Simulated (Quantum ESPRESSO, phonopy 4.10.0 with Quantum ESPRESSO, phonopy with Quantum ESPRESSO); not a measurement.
# PbF2 (Fluorocronite): linear response and finite displacements, part 4 of 4

Wanted: force constants of PbF2 (Fluorocronite) by two methods.

Quantum ESPRESSO 7.5; DFT LDA, scalar-relativistic, plane waves, PseudoDojo norm-conserving pseudopotentials.

So far. Step 12 (Modes along a direction of q (1 0 0)): The field moves one mode, from 131 to 334 cm⁻¹; the others stay. Step 14 (A changed mass): The top of the path falls from 338 to 254 cm⁻¹, a ratio of 0.75; a mode of that atom alone would give 0.71. The relaxed cell has a = 5.811 Å (conventional setting).

The database entry behind the starting cell differs from later determinations by our own check (0.1 to 0.3 % short, probably kX units), so it need not match the best structure at ambient conditions.

### Step 17. From forces to phonons

Forces over shifts give the constants, and symmetry fills in the rest; only wavevectors that fit the supercell are exact.

This step: DFT LDA, scalar-relativistic, plane waves, PseudoDojo norm-conserving pseudopotentials (phonopy 4.10.0 with Quantum ESPRESSO 7.5).

File phonons.py:

```python
import numpy as np
from ase.io import read
from phonopy import Phonopy
from phonopy.structure.atoms import PhonopyAtoms

cell = PhonopyAtoms(symbols=['Pb', 'F', 'F'],
                    cell=[[-2.90552856, 0.0, 2.90552856], [0.0, 2.90552856, 2.90552856], [-2.90552856, 2.90552856, 0.0]],
                    scaled_positions=[[0.0, 0.0, 0.0], [0.75, 0.75, 0.75], [0.25, 0.25, 0.25]])
ph = Phonopy(cell, supercell_matrix=np.diag([2, 2, 2]), primitive_matrix=np.eye(3))
ph.generate_displacements(distance=0.02)
n = len(ph.supercells_with_displacements)
print('displaced supercells:', n, 'of', len(ph.supercell), 'atoms')
forces = np.array([read(f'disp-{i + 1:03d}.out', format='espresso-out').get_forces() for i in range(n)])
ph.forces = forces - forces.mean(axis=1, keepdims=True)
ph.produce_force_constants()
ph.symmetrize_force_constants()
ph.run_mesh([2, 2, 2], is_gamma_center=True)
for q, w, f in zip(ph.mesh.qpoints, ph.mesh.weights, ph.mesh.frequencies):
    print('q', np.round(q, 4), 'weight', w, 'THz', np.round(f, 3))
ph.run_mesh([15, 15, 15], is_gamma_center=True)
ph.run_thermal_properties(temperatures=[100, 300, 600, 900], cutoff_frequency=0.05)
for t, F, S, C in zip(*ph.thermal_properties.thermal_properties):
    print(f'T {t:.0f} K  F {F:.3f} kJ/mol  S {S:.3f} J/K/mol  Cv {C:.3f} J/K/mol')
```

Run with:

```console
> python phonons.py
```

Output:

```text
displaced supercells: 2 of 24 atoms
q [0. 0. 0.] weight 1 THz [-0.     0.     0.     3.94   3.94   3.94   7.851  7.851  7.851]
q [-0.5  0.   0. ] weight 4 THz [1.53  1.53  3.554 4.218 4.218 5.218 7.063 7.063 9.189]
q [-0.5 -0.5  0. ] weight 3 THz [ 1.978  1.978  4.081  4.127  4.883  4.883  5.373  5.373 10.131]
T 100 K  F 7.318 kJ/mol  S 36.883 J/K/mol  Cv 48.057 J/K/mol
T 300 K  F -7.692 kJ/mol  S 104.897 J/K/mol  Cv 70.551 J/K/mol
T 600 K  F -47.507 kJ/mol  S 155.125 J/K/mol  Cv 73.710 J/K/mol
T 900 K  F -98.846 kJ/mol  S 185.153 J/K/mol  Cv 74.324 J/K/mol
```

Numbers from this step:

```yaml
mean_frequency: 164.6 cm⁻¹
debye_temperature_second_moment: 336 K
logarithmic_mean_frequency: 144.8 cm⁻¹
highest_optical_zone_centre_mode_no_lo_to_term: 261.9 cm⁻¹
lowest_optical_zone_centre_mode: 131.4 cm⁻¹
lowest_mode_on_the_q_mesh_acoustic_ones_at_the_zone_centre_apart: 51.04 cm⁻¹
zero_point_energy_per_atom: 30.61 meV
vibrational_entropy_at_300_k: 34.80 J/(mol atoms K)
```

No LO-TO term; unit eigenvectors of the mass-weighted matrix. Modes at Γ, with each element's share of the kinetic energy:

```
mode  frequency (cm⁻¹)  symmetry  Pb %  F %
   1               0.0       T1u    85   15
   2               0.0       T1u    85   15
   3               0.0       T1u    85   15
   4             131.4       T1u    15   85
   5             131.4       T1u    15   85
   6             131.4       T1u    15   85
   7             261.9       T2g     0  100
   8             261.9       T2g     0  100
   9             261.9       T2g     0  100
```

Frequencies (cm⁻¹) at each irreducible wavevector; negative means imaginary. Frequencies by wavevector:

```
q (fractions)  star  mode 1  mode 2  mode 3  mode 4  mode 5  mode 6  mode 7  mode 8  mode 9
        0 0 0     1       0       0       0   131.4   131.4   131.4   261.9   261.9   261.9
     -0.5 0 0     4   51.04   51.04   118.5   140.7   140.7   174.1   235.6   235.6   306.5
  -0.5 -0.5 0     3   65.97   65.97   136.1   137.7   162.9   162.9   179.2   179.2   337.9
```

Phonopy, LO-TO term from ph.x's tensors. The phonon branches at the labelled points (cm⁻¹):

```
    point  branch 1  branch 2  branch 3  branch 4  branch 5  branch 6  branch 7  branch 8  branch 9
        Γ         0         0         0       131       131       262       262       262       334
        X        66        66       136       138       163       163       179       179       338
        U        64        89       118       142       174       184       186       209       300
jump to K        64        89       118       142       174       184       186       209       300
        Γ         0         0         0       131       131       262       262       262       334
        L        51        51       119       141       141       174       236       236       306
        W        69       104       104       143       175       177       177       252       271
        X        66        66       136       138       163       163       179       179       338
```

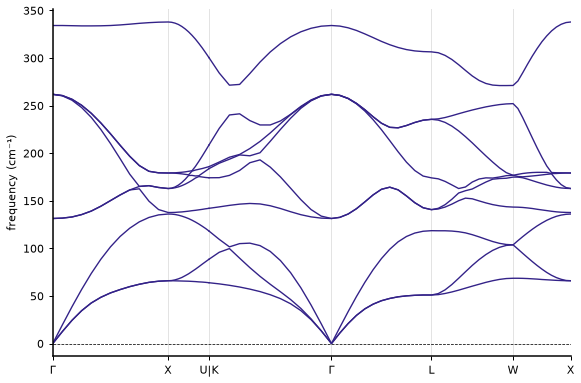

Phonon branches along the path.

The phonon density of states has structure finer than the step of the table below, so its rows give means over 25 cm⁻¹, whole bins alone (the curve runs from -10 to 358 cm⁻¹). Peaks (cm⁻¹: height): F 149.7: 0.0737, 172.8: 0.0820, 230.7: 0.0482, 304.7: 0.0202; Pb 61.7: 0.0764, 115.0: 0.0481.

Phonopy on the run's constants, 17x17x17 mesh, Gaussian sigma 2.6 cm-1. Phonon density of states against wavenumber; means over each step; values in 1/cm⁻¹/cell:

```
wavenumber (cm⁻¹)        F       Pb
               25   2.2e-4  0.00200
               50   8.0e-4   0.0384
               75   4.2e-4   0.0346
              100   9.1e-4   0.0230
              125  0.00216   0.0189
              150   0.0488   8.3e-4
              175   0.0609   6.1e-4
              200   0.0326   1.6e-4
              225   0.0388   1.1e-4
              250   0.0157   7.5e-5
              275  0.00857   6.9e-5
              300   0.0174   4.1e-4
              325   0.0126   7.8e-4
```

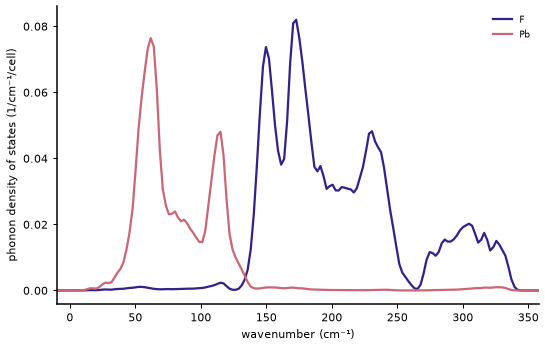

Phonon density of states, plotted against wavenumber.

Harmonic thermodynamic functions per atom, summed by phonopy over a mesh off the zone centre; melting is ignored. Thermodynamic functions:

```
T (K)  F_vib (meV/atom)  S (J/mol-atom/K)  C_V (J/mol-atom/K)
    0             30.61                 0                   0
   50             29.94             4.116               7.605
  100             25.71             12.23               15.93
  200              5.68             25.58               21.85
  300            -25.88              34.8               23.47
  400            -65.66             41.65               24.09
  500            -111.7             47.06               24.39
  600            -162.9             51.53               24.56
  700            -218.3             55.32               24.66
  800            -277.4             58.62               24.73
  900            -339.7             61.53               24.77
 1000            -404.8             64.14                24.8
```

The path and the densities of states were interpolated afterwards from the same force constants, with ph.x's ε∞ and Born charges for the LO-TO term.

### Step 18. The two compared: QE ph.x and QE displaced cells

Worked out from the results:

```yaml
root_mean_square_difference: 0.09 cm⁻¹
largest_difference: 0.15 cm⁻¹
root_mean_square_difference_on_the_path: 0.1 cm⁻¹
largest_difference_on_the_path: 0.2 cm⁻¹
```

The 12 of 24 modes that differ most. Frequencies side by side:

```
q (reciprocal lattice)  mode  QE ph.x (cm⁻¹)  QE displaced cells (cm⁻¹)
                 0 0 0     4           131.3                      131.4
                 0 0 0     5           131.3                      131.4
                 0 0 0     6           131.3                      131.4
                 0 0 0     7           261.8                      261.9
                 0 0 0     8           261.8                      261.9
                 0 0 0     9           261.8                      261.9
              0 0 -0.5     4           140.6                      140.7
              0 0 -0.5     5           140.6                      140.7
              0 0 -0.5     6             174                      174.1
           0 -0.5 -0.5     4           137.6                      137.7
           0 -0.5 -0.5     5           162.8                      162.9
           0 -0.5 -0.5     6           162.8                      162.9
```

The two runs side by side. Further quantities:

```
                 quantity  QE ph.x  QE displaced cells
CPU time (s, shared host)     1500                2000
```

The interpolated bands of the two lie on top of each other.

At the solved wavevectors the largest difference (acoustic modes at Γ apart) is 0.04 % of the highest mode.

### Step 19. Summary of results

```json
{"space group after relaxation": "Fm-3m", "volume per atom": "16.4 Å³", "gap on the k-mesh": "4.28 eV", "highest optical zone-centre mode (no LO-TO term)": "261.8 cm⁻¹", "lowest optical zone-centre mode": "131.3 cm⁻¹", "highest mode moved by the LO-TO term": "334.2 cm⁻¹", "mean high-frequency dielectric constant": "3.44", "largest Born charge in size (third of the trace)": "3.23 e", "mean static dielectric constant": "22.3", "q mesh": "2×2×2", "lowest mode on the q mesh (acoustic ones at the zone centre apart)": "51.0 cm⁻¹", "zero-point energy per atom": "30.6 meV", "heat capacity at 300 K": "23.5 J/(mol atoms K)", "vibrational entropy at 300 K": "34.8 J/(mol atoms K)", "imaginary modes on the q mesh": "none"}
```

**Reading.** QE ph.x and QE displaced cells agree to 0.15 cm⁻¹ (0.04 % of the highest mode compared) on all solved modes but the acoustic ones at Γ, without the LO-TO term. PbF2 (Fluorocronite) is dynamically stable on the 2×2×2 mesh; its spectrum reaches 338 cm⁻¹. At the LDA level the optical modes of PbF2 (Fluorocronite) at the zone centre (no LO-TO term) run from 131 to 262 cm⁻¹. Along the directions run, the highest mode that the macroscopic field moves lies at 334 cm⁻¹. Lattice motion raises the mean dielectric constant from 3.444 to 22.31. The Born charge of Pb is 3.227 e against a formal charge of +2: displacements drive charge along the bonds, a mark of mixed ionic and covalent bonding and of large LO-TO splittings. Of the 6 optical modes, 3 are infrared active alone and 3 are Raman active alone; inversion symmetry keeps the two sets apart. These are harmonic frequencies at zero temperature: anharmonic shifts and linewidths and thermal expansion are left out. Spin-orbit coupling is left out, which can matter for the heavy elements here. The q mesh stands for a supercell only 8.2 Å across, so branches between the solved wavevectors are rough.

Wall times in the study that this comes from, which may hold more runs than are used here (LDA, PbF2), on shared hosts:

| program | run | atoms | k-mesh | cutoff | q-mesh | supercell | hardware | runs | wall time |
| --- | --- | --- | --- | --- | --- | --- | --- | --- | --- |
| Quantum ESPRESSO's pw.x | SCF | 3 | 6×6×6 | 84 Ry | – | – | 4 MPI ranks of Intel Xeon 6975P-C (Granite Rapids) | 2 | 3.8 to 4.3 s each |
| Quantum ESPRESSO's pw.x | cell relaxation | 3 | 6×6×6 | 101 Ry | – | – | 4 MPI ranks of Intel Xeon 6975P-C (Granite Rapids) | 1 | 26 s |
| Quantum ESPRESSO's ph.x | phonons by linear response | 3 | 6×6×6 | 84 Ry | 2×2×2 | – | 4 MPI ranks of Intel Xeon 6975P-C (Granite Rapids) | 1 | 6 min |
| Quantum ESPRESSO's q2r.x | real-space force constants | 3 | 6×6×6 | 84 Ry | 2×2×2 | – | 1 thread of Intel Xeon 6975P-C (Granite Rapids) | 1 | 0.59 s |
| Quantum ESPRESSO's matdyn.x | phonon dispersion | 3 | 6×6×6 | 84 Ry | 2×2×2 | – | 1 thread of Intel Xeon 6975P-C (Granite Rapids) | 3 | 0.59 to 0.6 s each |
| Quantum ESPRESSO's matdyn.x | phonon density of states | 3 | 6×6×6 | 84 Ry | 2×2×2 | – | 1 thread of Intel Xeon 6975P-C (Granite Rapids) | 1 | 3.9 s |
| Quantum ESPRESSO's dynmat.x | zone-centre modes, IR and Raman | 3 | 6×6×6 | 84 Ry | – | – | 1 thread of Intel Xeon 6975P-C (Granite Rapids) | 4 | 0.57 s each |
| Quantum ESPRESSO's pw.x | SCF | 24 in the unit cell | 3×3×3 | 84 Ry | – | 2×2×2 | 1 thread of Intel Xeon 6975P-C (Granite Rapids) | 2 | 14 to 19 min each |

Each time is that of one step. Some steps read the files of earlier runs, which need not all be listed here.

[Host names and launcher messages were left out of these logs when they were recorded.]

[Logs are printed without paths, hosts, clocks, repeated set-up lines and the standing remarks that a program may print on its own settings, such as how far it seeks lower states.]

[Hosts, paths, dates, database ids (printed as entryN), source tags and the programs' standing remarks are cut or masked in the printed files.]
